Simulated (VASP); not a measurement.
# How plane-wave cutoff and SCF solver change a VASP run on ZnS, part 3 of 3

Aim: find what the plane-wave cutoff and SCF solver change for ZnS, and what they cost. The atoms are off their equilibrium sites, so that forces can be compared too. The series runs use PBE. The atoms of the start are displaced at random from the sites of a F-43m cell.

VASP 6.6.1; PBE; plane waves and PAW (Zn, S).

So far. Step 13 (SCF solver: ALGO = VeryFast): Against the first of the series the energy stays within 0.01 meV an atom; the pressure moves by -0.09 GPa, after 20 cycles in 3.5 min. Step 14 (SCF solver: ALGO = All): Against the first of the series the energy stays within 0.01 meV an atom; the pressure moves by +0.02 GPa, after 15 cycles in 2.8 min.

The database entry behind the starting cell differs from later determinations by our own check (about 0.1 % short), so it need not match the best structure at ambient conditions.

### Step 15. SCF solver: ALGO = Damped

INCAR reads:

```
SYSTEM = ZnS
PREC = Accurate
ENCUT = 400
EDIFF = 1E-06
NELM = 100
ISMEAR = -1
SIGMA = 0.05
LREAL = .FALSE.
ALGO = Damped
GGA = PE
NBANDS = 15
LORBIT = 11
LWAVE = .FALSE.
LCHARG = .FALSE.
KPAR = 2
ISIF = 2
```

POSCAR reads:

```
ZnS
1.0
    0.0000000000      2.7020000000      2.7020000000
    2.7020000000      0.0000000000      2.7020000000
    2.7020000000      2.7020000000      0.0000000000
Zn S
1 1
Direct
    0.2397190000      0.2437320000      0.2477960000
   -0.0090390000      0.0118540000     -0.0118510000
```

KPOINTS reads:

```
Automatic mesh
0
Gamma
9 9 9
0 0 0
```

PAW data sets: Zn and S (PBE family, release 64).

Launch:

```sh
$ mpirun -np 2 vasp_std
```

What it wrote:

```text
[... set-up lines as in an earlier step ...]
 entering main loop
       N       E                     dE             d eps       ncg     rms           ort
DAV:   1     0.128680924365E+03    0.12868E+03   -0.72870E+03  5475   0.135E+03
DAV:   2     0.242636480390E+02   -0.10442E+03   -0.97945E+02  5475   0.308E+02
DAV:   3    -0.243157746734E+01   -0.26695E+02   -0.25942E+02  5475   0.135E+02
DAV:   4    -0.674775915210E+01   -0.43162E+01   -0.42649E+01  5475   0.603E+01
[...]
DMP:  18    -0.683391580152E+01    0.67654E-06   -0.91399E-05  5475   0.259E-04  -0.786E-05
DMP:  19    -0.683392077486E+01   -0.49733E-05   -0.11317E-05  5475   0.210E-05   0.191E-05
DMP:  20    -0.683392083898E+01   -0.64123E-07   -0.91922E-06  5475   0.310E-05  -0.209E-05
 final diagonalization occupied
   1 F= -.68339208E+01 E0= -.68339208E+01  d E =-.262199E-10
```

Wall time 3 min (2 MPI ranks of AMD EPYC 7R13 (Zen 3), shared host); peak memory 0.71 GiB; 6 min of CPU time.

From OUTCAR (step 15):

```text
  Total        0.4005669      0.4005944      0.3815594      0.2962160      0.1102481     -0.1088553
  in kB       16.2667048     16.2678222     15.4948259     12.0290993      4.4770870     -4.4205272
  external PRESSURE =      16.0097843 kB  Pullay stress =       0.0000000 kB

 POSITION                                       TOTAL-FORCE (eV/Angst)
 -----------------------------------------------------------------------------------
      1.32811      1.31727      1.30628         0.109063     -0.107222      0.297136
      2.70201      5.34756      2.70961        -0.109063      0.107222     -0.297136
 -----------------------------------------------------------------------------------
    total drift:                                0.000653      0.000354      0.000049

  FREE ENERGIE OF THE ION-ELECTRON SYSTEM (eV)
  ---------------------------------------------------
  free  energy   TOTEN  =        -6.8339208390 eV

  energy  without entropy=       -6.8339208390  energy(sigma->0) =       -6.83392084

[... 2 parts as in an earlier step ...]

[... 1 further part left out ...]
[key lines of the parts left out:]
E-fermi :   3.1329
```

Against the first of the series the energy stays within 0.01 meV an atom; the pressure moves by -0.07 GPa, after 20 cycles in 3 min.

### Step 16. SCF solver: AMIX = 0.1, BMIX = 0.01

INCAR: that of step 15 with these lines changed.

```diff
@@ -8,3 +8,3 @@
 LREAL = .FALSE.
-ALGO = Damped
+ALGO = Normal
 GGA = PE
@@ -16 +16,3 @@
 ISIF = 2
+AMIX = 0.1
+BMIX = 0.01
```

POSCAR is that of step 15.

KPOINTS is that of step 15.

Launch:

```sh
$ mpirun -np 2 vasp_std
```

What it wrote:

```text
[... set-up lines as in an earlier step ...]
 entering main loop
       N       E                     dE             d eps       ncg     rms          rms(c)
[... 5 cycles as in an earlier step ...]
DAV:   6    -0.707728419927E+01    0.18759E+00   -0.67830E-02 16952   0.924E+00    0.645E+00
DAV:   7    -0.683594936708E+01    0.24133E+00   -0.73977E-01 16992   0.273E+01    0.484E+00
DAV:   8    -0.683624387528E+01   -0.29451E-03   -0.21907E-01 13540   0.738E+00    0.220E+00
DAV:   9    -0.683825834205E+01   -0.20145E-02   -0.16785E-02 15231   0.331E+00    0.840E-01
[...]
DAV:  13    -0.683389977519E+01   -0.33761E-04   -0.56512E-05 13785   0.682E-02    0.607E-02
DAV:  14    -0.683392150105E+01   -0.21726E-04   -0.24020E-05 12371   0.493E-02    0.781E-03
DAV:  15    -0.683392169853E+01   -0.19749E-06   -0.13557E-06 11180   0.248E-02
   1 F= -.68339217E+01 E0= -.68339217E+01  d E =-.735739E-10
```

Run time: 3 min. Hardware: 2 MPI ranks; peak memory 0.47 GiB.

Parts of OUTCAR (step 16):

```text
  Total        0.4159631      0.4159761      0.3969925      0.2956203      0.1100575     -0.1086788
  in kB       16.8919345     16.8924626     16.1215536     12.0049075      4.4693484     -4.4133617
  external PRESSURE =      16.6353169 kB  Pullay stress =       0.0000000 kB

 POSITION                                       TOTAL-FORCE (eV/Angst)
 -----------------------------------------------------------------------------------
      1.32811      1.31727      1.30628         0.109051     -0.107198      0.297075
      2.70201      5.34756      2.70961        -0.109051      0.107198     -0.297075
 -----------------------------------------------------------------------------------
    total drift:                                0.000633      0.000352     -0.000030

  FREE ENERGIE OF THE ION-ELECTRON SYSTEM (eV)
  ---------------------------------------------------
  free  energy   TOTEN  =        -6.8339216985 eV

  energy  without entropy=       -6.8339216985  energy(sigma->0) =       -6.83392170

[... 2 parts as in an earlier step ...]

[... 1 further part left out ...]
[key lines of the parts left out:]
E-fermi :   3.0771
```

Against the first of the series the energy stays within 0.01 meV an atom; the pressure moves by -0.01 GPa, after 15 cycles in 3 min.

### Step 17. SCF solver: AMIX = 0.8

INCAR: that of step 16 with these lines changed.

```diff
@@ -16,3 +16,2 @@
 ISIF = 2
-AMIX = 0.1
-BMIX = 0.01
+AMIX = 0.8
```

POSCAR is that of step 16.

KPOINTS is that of step 16.

Launch:

```sh
$ mpirun -np 2 vasp_std
```

What it wrote:

```text
[... set-up lines as in an earlier step ...]
 entering main loop
       N       E                     dE             d eps       ncg     rms          rms(c)
[... 5 cycles as in an earlier step ...]
DAV:   6    -0.697723387223E+01    0.28764E+00   -0.26709E+00 16817   0.590E+01    0.622E+00
DAV:   7    -0.683128582734E+01    0.14595E+00   -0.85619E-01 14470   0.238E+01    0.283E+00
DAV:   8    -0.683769127194E+01   -0.64054E-02   -0.10979E-01 13794   0.744E+00    0.891E-01
DAV:   9    -0.683383837094E+01    0.38529E-02   -0.27352E-02 13974   0.383E+00    0.106E-01
DAV:  10    -0.683393397761E+01   -0.95607E-04   -0.20764E-03 14613   0.720E-01    0.102E-01
DAV:  11    -0.683392108260E+01    0.12895E-04   -0.19503E-04 14598   0.265E-01    0.327E-02
DAV:  12    -0.683392145378E+01   -0.37118E-06   -0.21351E-05 13407   0.344E-02    0.110E-02
DAV:  13    -0.683392142454E+01    0.29236E-07   -0.39620E-07  8513   0.164E-02
   1 F= -.68339214E+01 E0= -.68339214E+01  d E =-.733996E-10
```

Run time: 2.4 min. Hardware: 2 MPI ranks; peak memory 0.47 GiB.

Parts of OUTCAR (step 17):

```text
  Total        0.4196444      0.4196594      0.4006449      0.2961228      0.1102078     -0.1088274
  in kB       17.0414267     17.0420364     16.2698752     12.0253118      4.4754525     -4.4193932
  external PRESSURE =      16.7844461 kB  Pullay stress =       0.0000000 kB

 POSITION                                       TOTAL-FORCE (eV/Angst)
 -----------------------------------------------------------------------------------
      1.32811      1.31727      1.30628         0.109043     -0.107193      0.297068
      2.70201      5.34756      2.70961        -0.109043      0.107193     -0.297068
 -----------------------------------------------------------------------------------
    total drift:                                0.000604      0.000384     -0.000119

  FREE ENERGIE OF THE ION-ELECTRON SYSTEM (eV)
  ---------------------------------------------------
  free  energy   TOTEN  =        -6.8339214245 eV

  energy  without entropy=       -6.8339214245  energy(sigma->0) =       -6.83392142

[... 2 parts as in an earlier step ...]

[... 1 further part left out ...]
[key lines of the parts left out:]
E-fermi :   3.0770
```

Against the first of the series the energy stays within 0.01 meV an atom; the pressure moves by +0.01 GPa, after 13 cycles in 2.4 min.

### Step 18. SCF solver: IMIX = 1, AMIX = 0.2

INCAR: that of step 17 with these lines changed.

```diff
@@ -16,2 +16,3 @@
 ISIF = 2
-AMIX = 0.8
+IMIX = 1
+AMIX = 0.2
```

POSCAR is that of step 17.

KPOINTS is that of step 17.

Launch:

```sh
$ mpirun -np 2 vasp_std
```

What it wrote:

```text
[... set-up lines as in an earlier step ...]
 entering main loop
       N       E                     dE             d eps       ncg     rms          rms(c)
[... 5 cycles as in an earlier step ...]
DAV:   6    -0.698298450582E+01    0.28189E+00   -0.19865E-01 16928   0.160E+01    0.602E+00
DAV:   7    -0.689057032452E+01    0.92414E-01   -0.11094E-01 17195   0.683E+00    0.513E+00
DAV:   8    -0.685817283440E+01    0.32397E-01   -0.44080E-02 16103   0.285E+00    0.440E+00
DAV:   9    -0.684490484761E+01    0.13268E-01   -0.11911E-02 17090   0.128E+00    0.364E+00
[...]
DAV:  31    -0.683391739677E+01   -0.14842E-05   -0.22989E-07  8275   0.364E-03    0.195E-02
DAV:  32    -0.683391849897E+01   -0.11022E-05   -0.16767E-07  7365   0.305E-03    0.153E-02
DAV:  33    -0.683391931441E+01   -0.81544E-06   -0.11955E-07  6665   0.255E-03
   1 F= -.68339193E+01 E0= -.68339193E+01  d E =-.735332E-10
```

The job ended after 5.3 min (2 MPI ranks; peak memory 0.47 GiB).

From OUTCAR (step 18):

```text
  Total        0.4278005      0.4278141      0.4087997      0.2961053      0.1101931     -0.1088129
  in kB       17.3726417     17.3731933     16.6010346     12.0246016      4.4748561     -4.4188072
  external PRESSURE =      17.1156232 kB  Pullay stress =       0.0000000 kB

 POSITION                                       TOTAL-FORCE (eV/Angst)
 -----------------------------------------------------------------------------------
      1.32811      1.31727      1.30628         0.109018     -0.107165      0.296997
      2.70201      5.34756      2.70961        -0.109018      0.107165     -0.296997
 -----------------------------------------------------------------------------------
    total drift:                                0.000612      0.000373     -0.000085

  FREE ENERGIE OF THE ION-ELECTRON SYSTEM (eV)
  ---------------------------------------------------
  free  energy   TOTEN  =        -6.8339193144 eV

  energy  without entropy=       -6.8339193143  energy(sigma->0) =       -6.83391931

[... 2 parts as in an earlier step ...]

[... 1 further part left out ...]
[key lines of the parts left out:]
E-fermi :   3.0762
```

Against the first of the series the energy stays within 0.01 meV an atom; the pressure moves by +0.04 GPa, after 33 cycles in 5.3 min.

### Step 19. The SCF solver series as a table

This step: convergence of PBE results with the solver; plane waves and PAW (VASP 6.6.1).

No new run; the numbers come from the runs before.

Differences are taken from the run with ALGO = Normal. Results of the series, by row:

| setting | status | energy less the reference (meV/atom) | pressure (GPa) | largest force difference (meV/Å) | gap (eV) | SCF cycles | wall time (s) |
| --- | --- | --- | --- | --- | --- | --- | --- |
| ALGO = Normal | converged | 0 | 1.673 | 0 | 2.064 | 12 | 125.1 |
| ALGO = Fast | converged | 1.00e-5 | 1.809 | 0.011 | 2.064 | 15 | 168.1 |
| ALGO = VeryFast | converged | 9.50e-5 | 1.581 | 0.013 | 2.064 | 20 | 207.1 |
| ALGO = All | converged | 6.50e-5 | 1.697 | 0.049 | 2.064 | 15 | 165.1 |
| ALGO = Damped | converged | 3.30e-4 | 1.601 | 0.055 | 2.064 | 20 | 180.1 |
| AMIX = 0.1, BMIX = 0.01 | converged | -1.00e-4 | 1.664 | 0.006 | 2.064 | 15 | 181.1 |
| AMIX = 0.8 | converged | 4.00e-5 | 1.678 | 0.013 | 2.064 | 13 | 146.1 |
| IMIX = 1, AMIX = 0.2 | converged | 0.001095 | 1.712 | 0.084 | 2.063 | 33 | 318.1 |

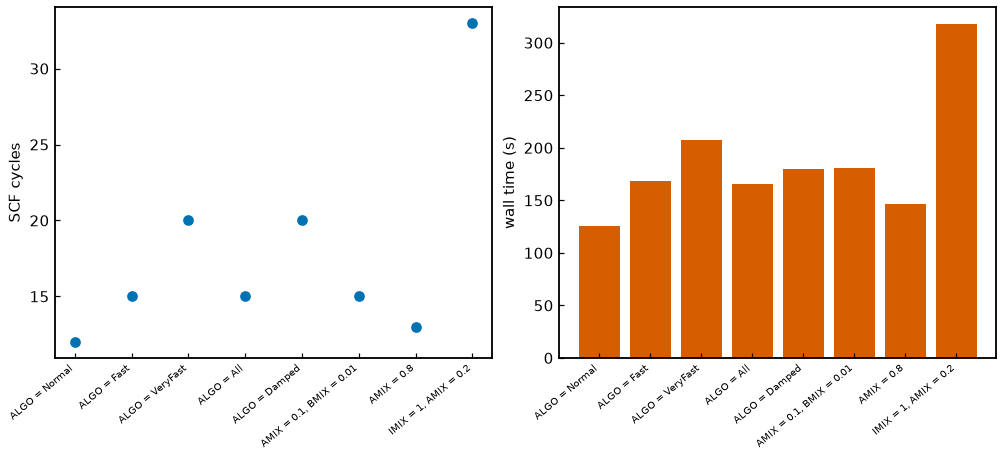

The SCF cycles and the wall time by setting.

### Step 20. Results

* plane-wave cutoff from which the energy stays within 10 meV/atom of the reference: ENCUT = 280
* plane-wave cutoff from which the energy stays within 1 meV/atom of the reference: ENCUT = 320
* plane-wave cutoff from which the pressure stays within 0.2 GPa of the reference: ENCUT = 440
* spread of the pressure over the plane-wave cutoff: 114 GPa
* spread of the energy over the plane-wave cutoff: 1212 meV/atom
* fewest SCF cycles: ALGO = Normal (12)
* most SCF cycles among converged runs: IMIX = 1, AMIX = 0.2 (33)
* spread of the pressure over the SCF solver: 0.228 GPa
* spread of the energy over the SCF solver: 0.00120 meV/atom

What this shows: From ENCUT = 320 on, the energy stays within 1 meV an atom of the reference, at 57 % of its time. The pressure holds within 0.2 GPa from ENCUT = 440 on. These cutoffs are 0.6 to 2 times the default of the data sets, about 280 eV; at the default the run is off by +5.1 meV an atom, -0.91 GPa, 1.9 meV/Å in forces, and at 1.3 times by +0.8 meV an atom, -0.24 GPa, 1.1 meV/Å in forces. Energy differences between like cells converge faster than these totals. All SCF solvers that converged agree within 0.05 meV an atom. No setting beats the 2.1 min of ALGO = Normal by a fifth or more; the slowest converged run is IMIX = 1, AMIX = 0.2, at 5.3 min. On a shared host such times are rough. Yet the pressure of ALGO = Fast is +0.14 GPa off: EDIFF tests the energy, which is second order in the error of the density, while the stress is first order. Differences are taken from the run with ENCUT = 550, which is itself not the exact limit. The runs at ENCUT = 170; ENCUT = 210; ENCUT = 250 are over 30 meV an atom or 2 GPa off and describe the material poorly.

[Lines on the potential files, build, host, timing and source positions are cut from VASP's logs without a mark.]

[Logs are printed without paths, hosts, clocks, repeated set-up lines and the standing remarks that a program may print on its own settings, such as how far it seeks lower states.]

[Hosts, paths, dates, database ids (printed as entryN), source tags and the programs' standing remarks are cut or masked in the printed files.]

[A measured line is paired with the nearest computed mode of its activity, which favours agreement.]

[In band tables of VASP the shares of atoms and orbitals are scaled to a sum of 1 inside the atoms' spheres.]
